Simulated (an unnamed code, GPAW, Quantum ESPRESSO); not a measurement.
# Bilayer T-ZrS2: surface electronic structure, part 3 of 8

Aim: the bands that angle-resolved photoemission would see on bilayer T-ZrS2, and the vacuum level.

unnamed code, Quantum ESPRESSO 7.5 and GPAW 26.7.0; DFT, PBEsol, plane-wave PAW, default files, scalar-relativistic (the session's first sound run).

So far, gap on the k-mesh (eV): step 2 (the crystal that the slab is cut from) 0.722.

## Step 5: Quantum ESPRESSO: self-consistent run

This step: DFT, PBEsol, plane waves, ultrasoft GBRV pseudopotentials, scalar-relativistic (Quantum ESPRESSO 7.5).

The main run's cell is run in Quantum ESPRESSO, with other potentials, to see which digits hang on the program.

File scf.in:

```
&control
  calculation = 'scf'
  prefix = 'pes'
  outdir = './tmp'
  pseudo_dir = './pp'
  tprnfor = .true.
/
&system
  ibrav = 0
  nat = 6
  ntyp = 2
  ecutwfc = 40.0
  ecutrho = 200.0
  occupations = 'smearing'
  nbnd = 33
  smearing = 'fd'
  degauss = 0.00147
/
&electrons
  conv_thr = 6e-09
  mixing_beta = 0.3
  electron_maxstep = 120
  mixing_mode = 'local-TF'
/
ATOMIC_SPECIES
S 32.0600 s_pbesol_v1.4.uspp.F.UPF
Zr 91.2240 zr_pbesol_v1.uspp.F.UPF
CELL_PARAMETERS angstrom
 3.629999041 -0.000000000 0.000000000
 -1.814999520 3.143671385 0.000000000
 0.000000000 0.000000000 23.765640000
ATOMIC_POSITIONS crystal
S 0.333333333 0.666666667 0.677561334
Zr -0.000000000 0.000000000 0.616845798
S 0.666666667 0.333333333 0.556129141
S 0.333333333 0.666666667 0.443870859
Zr 0.000000000 -0.000000000 0.383154202
S 0.666666667 0.333333333 0.322438666
K_POINTS automatic
12 12 1 0 0 0
```

The run is started by

```sh
OMP_NUM_THREADS=1 mpirun -n 8 pw.x -nk 8 -in scf.in > scf.out
```

Output:

```text
Program PWSCF v.7.5 starts

     This program is part of the open-source Quantum ESPRESSO suite
     for quantum simulation of materials; please cite
         "P. Giannozzi et al., J. Phys.:Condens. Matter 21 395502 (2009);
         "P. Giannozzi et al., J. Phys.:Condens. Matter 29 465901 (2017);
         "P. Giannozzi et al., J. Chem. Phys. 152 154105 (2020);
          URL
     in publications or presentations arising from this work. More details at

     Parallel version (MPI & OpenMP), running on       8 processor cores
     Number of MPI processes:                 8
     Threads/MPI process:                     1

     MPI processes distributed on     1 nodes
     255036 MiB available memory on the printing compute node when the environment starts

     Current dimensions of program PWSCF are:
     Max number of different atomic species (ntypx) = 10
     Max number of k-points (npk) =  40000
     Max angular momentum in pseudopotentials (lmaxx) =  4
     Message from routine setup:
     using ibrav=0 with symmetry is DISCOURAGED, use correct ibrav instead

     K-points division:     npool     =       8
     Subspace diagonalization in iterative solution of the eigenvalue problem:
     a serial algorithm will be used

     G-vector sticks info
     --------------------
     sticks:   dense  smooth     PW     G-vecs:    dense   smooth      PW
     Sum         649     511    151                87575    62575   10329

     Using Slab Decomposition

     bravais-lattice index     =            0
     lattice parameter (alat)  =       6.8597  a.u.
     unit-cell volume          =    1830.1630 (a.u.)^3
     number of atoms/cell      =            6
     number of atomic types    =            2
     number of electrons       =        48.00
     number of Kohn-Sham states=           33
     kinetic-energy cutoff     =      40.0000  Ry
     charge density cutoff     =     200.0000  Ry
     scf convergence threshold =      6.0E-09
     mixing beta               =       0.3000
     number of iterations used =            8  local-TF  mixing
     Exchange-correlation= SLA  PW   PSX  PSC
                           (   1   4  10   8   0   0   0)

     celldm(1)=   6.859704  celldm(2)=   0.000000  celldm(3)=   0.000000
     celldm(4)=   0.000000  celldm(5)=   0.000000  celldm(6)=   0.000000

     crystal axes: (cart. coord. in units of alat)
               a(1) = (   1.000000  -0.000000   0.000000 )
               a(2) = (  -0.500000   0.866025   0.000000 )
               a(3) = (   0.000000   0.000000   6.547010 )

     reciprocal axes: (cart. coord. in units 2 pi/alat)
               b(1) = (  1.000000  0.577350 -0.000000 )
               b(2) = (  0.000000  1.154701 -0.000000 )
               b(3) = ( -0.000000 -0.000000  0.152741 )

     PseudoPot. # 1 for S  read from file:
     ./pp/s_pbesol_v1.4.uspp.F.UPF
     Pseudo is Ultrasoft + core correction, Zval =  6.0
     Generated by new atomic code, or converted to UPF format
     Using radial grid of  907 points,  6 beta functions with:
                l(1) =   0
                l(2) =   0
                l(3) =   1
                l(4) =   1
                l(5) =   2
                l(6) =   2
     Q(r) pseudized with  8 coefficients,  rinner =    1.300   1.300   1.300
                                                       1.300   1.300

     PseudoPot. # 2 for Zr read from file:
     ./pp/zr_pbesol_v1.uspp.F.UPF
     Pseudo is Ultrasoft + core correction, Zval = 12.0
     Generated by new atomic code, or converted to UPF format
     Using radial grid of  887 points,  6 beta functions with:
                l(1) =   0
                l(2) =   0
                l(3) =   1
                l(4) =   1
                l(5) =   2
                l(6) =   2
     Q(r) pseudized with  6 coefficients,  rinner =    1.200   1.200   1.200
                                                       1.200   1.200

     atomic species   valence    mass     pseudopotential
     S                 6.00    32.06000     S ( 1.00)
     Zr               12.00    91.22400     Zr( 1.00)

     12 Sym. Ops., with inversion, found

   Cartesian axes

     site n.     atom                  positions (alat units)
         1        S      tau(   1) = (  -0.0000000   0.5773503   4.4360008  )
         2        Zr     tau(   2) = (   0.0000000   0.0000000   4.0384956  )
         3        S      tau(   3) = (   0.5000000   0.2886751   3.6409830  )
         4        S      tau(   4) = (  -0.0000000   0.5773503   2.9060269  )
         5        Zr     tau(   5) = (   0.0000000   0.0000000   2.5085144  )
         6        S      tau(   6) = (   0.5000000   0.2886751   2.1110092  )

     number of k points=    19  Fermi-Dirac smearing, width (Ry)=  0.0015
                       cart. coord. in units 2pi/alat
        k(    1) = (   0.0000000   0.0000000   0.0000000), wk =   0.0138889
        k(    2) = (   0.0000000   0.0962250   0.0000000), wk =   0.0833333
        k(    3) = (   0.0000000   0.1924501   0.0000000), wk =   0.0833333
        k(    4) = (   0.0000000   0.2886751   0.0000000), wk =   0.0833333
        k(    5) = (   0.0000000   0.3849002   0.0000000), wk =   0.0833333
        k(    6) = (   0.0000000   0.4811252   0.0000000), wk =   0.0833333
        k(    7) = (   0.0000000  -0.5773503   0.0000000), wk =   0.0416667
        k(    8) = (   0.0833333   0.1443376   0.0000000), wk =   0.0833333
        k(    9) = (   0.0833333   0.2405626   0.0000000), wk =   0.1666667
        k(   10) = (   0.0833333   0.3367877   0.0000000), wk =   0.1666667
        k(   11) = (   0.0833333   0.4330127   0.0000000), wk =   0.1666667
        k(   12) = (   0.0833333   0.5292377   0.0000000), wk =   0.1666667
        k(   13) = (   0.1666667   0.2886751   0.0000000), wk =   0.0833333
        k(   14) = (   0.1666667   0.3849002   0.0000000), wk =   0.1666667
        k(   15) = (   0.1666667   0.4811252   0.0000000), wk =   0.1666667
        k(   16) = (   0.1666667   0.5773503   0.0000000), wk =   0.0833333
        k(   17) = (   0.2500000   0.4330127   0.0000000), wk =   0.0833333
        k(   18) = (   0.2500000   0.5292377   0.0000000), wk =   0.1666667
        k(   19) = (   0.3333333   0.5773503   0.0000000), wk =   0.0277778

     Dense  grid:    87575 G-vectors     FFT dimensions: (  32,  32, 216)

     Smooth grid:    62575 G-vectors     FFT dimensions: (  27,  27, 192)

     Initial potential from superposition of free atoms

     starting charge      47.9959, renormalised to      48.0000

[...]
ethr =  3.85E-08,  avg # of iterations =  2.6

     negative rho (up, down):  1.240E-01 0.000E+00

     total energy              =    -294.99641064 Ry
     estimated scf accuracy    <       0.00000908 Ry

     iteration # 13     ecut=    40.00 Ry     beta= 0.30
     Davidson diagonalization with overlap
     ethr =  1.89E-08,  avg # of iterations =  2.9

     negative rho (up, down):  1.242E-01 0.000E+00

     total energy              =    -294.99641549 Ry
     estimated scf accuracy    <       0.00001329 Ry

     iteration # 14     ecut=    40.00 Ry     beta= 0.30
     Davidson diagonalization with overlap
     ethr =  1.89E-08,  avg # of iterations =  2.0

     negative rho (up, down):  1.242E-01 0.000E+00

     total energy              =    -294.99641658 Ry
     estimated scf accuracy    <       0.00000314 Ry

     iteration # 15     ecut=    40.00 Ry     beta= 0.30
     Davidson diagonalization with overlap
     ethr =  6.54E-09,  avg # of iterations =  2.1

     negative rho (up, down):  1.242E-01 0.000E+00

     total energy              =    -294.99641666 Ry
     estimated scf accuracy    <       0.00000126 Ry

     iteration # 16     ecut=    40.00 Ry     beta= 0.30
     Davidson diagonalization with overlap
     ethr =  2.62E-09,  avg # of iterations =  2.0

     negative rho (up, down):  1.243E-01 0.000E+00

     total energy              =    -294.99641694 Ry
     estimated scf accuracy    <       0.00000020 Ry

     iteration # 17     ecut=    40.00 Ry     beta= 0.30
     Davidson diagonalization with overlap
     ethr =  4.15E-10,  avg # of iterations =  1.9

     negative rho (up, down):  1.242E-01 0.000E+00

     total energy              =    -294.99641694 Ry
     estimated scf accuracy    <       0.00000005 Ry

     iteration # 18     ecut=    40.00 Ry     beta= 0.30
     Davidson diagonalization with overlap
     ethr =  1.06E-10,  avg # of iterations =  3.7

     negative rho (up, down):  1.242E-01 0.000E+00

     total energy              =    -294.99641696 Ry
     estimated scf accuracy    <       0.00000005 Ry

     iteration # 19     ecut=    40.00 Ry     beta= 0.30
     Davidson diagonalization with overlap
     ethr =  1.02E-10,  avg # of iterations =  2.1

     negative rho (up, down):  1.242E-01 0.000E+00

     End of self-consistent calculation

          k = 0.0000 0.0000 0.0000 (  7735 PWs)   bands (ev):

   -48.3795 -48.3795 -26.5035 -26.5026 -26.3312 -26.3312 -26.3311 -26.3311
   -12.4228 -12.1519 -11.1995 -10.8549  -4.0614  -3.2512  -2.4519  -2.4519
    -2.4101  -2.4101  -1.1009   0.0864   0.1950   0.1950   0.3317   0.3317
     1.9073   1.9073   1.9442   1.9442   2.8196   3.0369   5.4195   5.4196
     5.7734

          k = 0.0000 0.0962 0.0000 (  7738 PWs)   bands (ev):

   -48.3780 -48.3780 -26.4989 -26.4981 -26.3521 -26.3520 -26.3356 -26.3356
   -12.3468 -12.0768 -11.2023 -10.8737  -3.9761  -3.1940  -2.6355  -2.5144
    -2.4111  -2.3608  -0.8361  -0.3351  -0.1544  -0.0317   0.1253   0.1850
     1.9720   2.0258   2.1694   2.2111   2.9082   3.1803   5.0741   5.3578
     5.3686

          k = 0.0000 0.1925 0.0000 (  7788 PWs)   bands (ev):

   -48.3739 -48.3739 -26.4866 -26.4859 -26.4085 -26.4084 -26.3477 -26.3476
   -12.1351 -11.8692 -11.2072 -10.9234  -3.7638  -3.0860  -2.9437  -2.5763
    -2.3129  -2.2396  -1.2881  -1.1400  -0.4242  -0.3931  -0.2474   0.1930
     1.9067   1.9517   2.6942   2.7029   3.1545   3.4623   4.8625   4.9626
     5.2834

          k = 0.0000 0.2887 0.0000 (  7820 PWs)   bands (ev):

   -48.3682 -48.3682 -26.4870 -26.4869 -26.4670 -26.4665 -26.3641 -26.3641
   -11.8414 -11.5883 -11.1976 -10.9777  -3.6232  -3.1022  -2.9434  -2.6237
    -2.2283  -2.1827  -2.1224  -1.8446  -0.7156  -0.5242  -0.3983   0.0188
     1.7109   1.7430   3.1298   3.1839   3.4420   3.7032   4.9109   5.2814
     5.3454

          k = 0.0000 0.3849 0.0000 (  7822 PWs)   bands (ev):

[...]
5.9245

          k = 0.0000 0.4811 0.0000 (  7826 PWs)   bands (ev):

[...]
6.2254

          k = 0.0000-0.5774 0.0000 (  7850 PWs)   bands (ev):

[...]
6.2197

          k = 0.0833 0.1443 0.0000 (  7763 PWs)   bands (ev):

[...]
5.3255

          k = 0.0833 0.2406 0.0000 (  7796 PWs)   bands (ev):

[...]
5.2816

          k = 0.0833 0.3368 0.0000 (  7823 PWs)   bands (ev):

[...]
5.4621

          k = 0.0833 0.4330 0.0000 (  7837 PWs)   bands (ev):

[...]
6.0850

          k = 0.0833 0.5292 0.0000 (  7832 PWs)   bands (ev):

[...]
6.4159

          k = 0.1667 0.2887 0.0000 (  7823 PWs)   bands (ev):

[...]
5.3305

          k = 0.1667 0.3849 0.0000 (  7839 PWs)   bands (ev):

[...]
5.9346

          k = 0.1667 0.4811 0.0000 (  7839 PWs)   bands (ev):

[...]
6.4198

          k = 0.1667 0.5774 0.0000 (  7829 PWs)   bands (ev):

[...]
6.3223

          k = 0.2500 0.4330 0.0000 (  7831 PWs)   bands (ev):

[...]
6.3922

          k = 0.2500 0.5292 0.0000 (  7829 PWs)   bands (ev):

   -48.3548 -48.3548 -26.5769 -26.5768 -26.4885 -26.4884 -26.4285 -26.4281
   -11.1812 -11.1012 -10.9602 -10.9297  -3.5610  -3.5397  -3.2020  -3.0337
    -2.5841  -2.3806  -1.8421  -1.7732  -1.7301  -1.5014  -1.1057  -1.0323
     2.4791   2.5451   3.2624   3.4811   3.6913   3.7280   5.3174   5.5172
     6.0896

          k = 0.3333 0.5774 0.0000 (  7821 PWs)   bands (ev):

   -48.3540 -48.3540 -26.5389 -26.5389 -26.5386 -26.5386 -26.4264 -26.4261
   -11.0652 -11.0652 -10.9792 -10.9792  -3.3034  -3.3034  -3.1572  -3.0496
    -3.0496  -2.7937  -1.6782  -1.6782  -1.5779  -1.4621  -1.4621  -1.1065
     2.6382   2.7283   3.3564   3.3564   3.5894   3.5894   5.5869   5.5871
     6.0143

     the Fermi energy is     0.7980 ev

!    total energy              =    -294.99641697 Ry
     estimated scf accuracy    <          4.4E-09 Ry
     smearing contrib. (-TS)   =      -0.00000000 Ry
     internal energy E=F+TS    =    -294.99641697 Ry

     The total energy is F=E-TS. E is the sum of the following terms:
     one-electron contribution =   -1757.31450365 Ry
     hartree contribution      =     883.39050536 Ry
     xc contribution           =     -68.83104615 Ry
     ewald contribution        =     647.75862747 Ry

     convergence has been achieved in  19 iterations

     negative rho (up, down):  1.242E-01 0.000E+00

     Forces acting on atoms (cartesian axes, Ry/au):

     atom    1 type  1   force =     0.00000000    0.00000000    0.00261567
     atom    2 type  2   force =    -0.00000000   -0.00000000    0.00319512
     atom    3 type  1   force =     0.00000000    0.00000000    0.00061901
     atom    4 type  1   force =     0.00000000    0.00000000   -0.00061901
     atom    5 type  2   force =     0.00000000   -0.00000000   -0.00319512
     atom    6 type  1   force =     0.00000000    0.00000000   -0.00261567

     Total force =     0.005905     Total SCF correction =     0.000167

     XML data file, charge density, pseudopotentials, collected wavefunctions

     Called by init_run:

     Called by electrons:

     Called by c_bands:

     Called by *egterg:

     Called by h_psi:

     General routines

     Parallel routines

=------------------------------------------------------------------------------=
   JOB DONE.
=------------------------------------------------------------------------------=
```

This step gave:

| Quantity | Value |
| --- | --- |
| free energy | -4013.6307 eV |
| Fermi energy | 0.7980 eV |
| gap on the k-mesh | 0.9687 eV |

## Step 6: Quantum ESPRESSO: planar potential

pp.x writes the bare plus Hartree potential and average.x takes its planar mean, whose flat part in the vacuum is the vacuum level.

File pp.in:

```
&inputpp
  prefix = 'pes'
  outdir = './tmp'
  filplot = 'v.dat'
  plot_num = 11
/
```

File average.in:

```
1
v.dat
1.0
400
3
3.779
```

The run is started by

```sh
OMP_NUM_THREADS=1 pp.x -in pp.in > pp.out
OMP_NUM_THREADS=1 average.x < average.in > average.out
```

Output:

```text
[banner, memory and clock lines left out]
Program POST-PROC v.7.5 starts

          URL

     ./tmp/pes.save/

     IMPORTANT: XC functional enforced from input :
     Exchange-correlation= PBESOL
                           (   1   4  10   8   0   0   0)
     Any further DFT definition will be discarded
     Please, verify this is what you really want

     G-vector sticks info

     negative rho (up, down):  1.242E-01 0.000E+00

     Calling punch_plot, plot_num =  11
     Writing data to file  v.dat
     Message from routine chdens:
     namelist plot not found or invalid, exiting
```

This step gave:

```
ionisation potential, upper face                                    : 6.359 eV
upper vacuum level less the lowest empty level (Kohn–Sham affinity) : 5.39 eV
ionisation potential, lower face                                    : 6.359 eV
```

The planar mean, electrostatic potential oscillates, so the rows of the table below give means over windows of 1.81 Å about each position, cut where the curve ends. Its maxima inside the range that stand out by 2 % of the span (Å: eV): 8.3: -5.79, 9.9: -5.85, 11.9: 5.21, 13.8: -5.85, 15.5: -5.79. Its minima: 7.7: -9.39, 9.1: -20.3, 10.5: -9.43, 13.3: -9.43, 14.7: -20.3, 16.0: -9.39.

From the valence-band maximum. The planar mean, electrostatic potential by z; means over each step:

| z (Å) | planar mean, electrostatic potential (eV) |
| --- | --- |
| 0.91 | 6.36 |
| 2.71 | 6.36 |
| 4.52 | 6.35 |
| 6.33 | 4.57 |
| 8.14 | -9.57 |
| 9.95 | -10.6 |
| 11.76 | 2.67 |
| 13.57 | -8.42 |
| 15.38 | -11.4 |
| 17.20 | 3.04 |
| 19.00 | 6.35 |
| 20.81 | 6.36 |
| 22.62 | 6.36 |

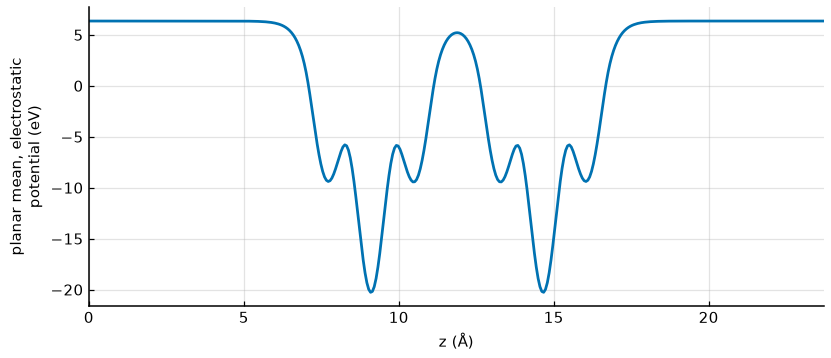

Planar mean, electrostatic potential, plotted against z.

(Part 3 of 8 ends here.)

[Logs are printed without paths, hosts, clocks, repeated set-up lines and the standing remarks that a program may print on its own settings, such as how far it seeks lower states.]

[Hosts, paths, dates, database ids (printed as entryN), source tags and the programs' standing remarks are cut or masked in the printed files.]

[Maps of the electrostatic potential energy from the unnamed code leave out the sawtooth potential of an applied field or a dipole correction, so their vacuum need not be flat; work functions include it.]
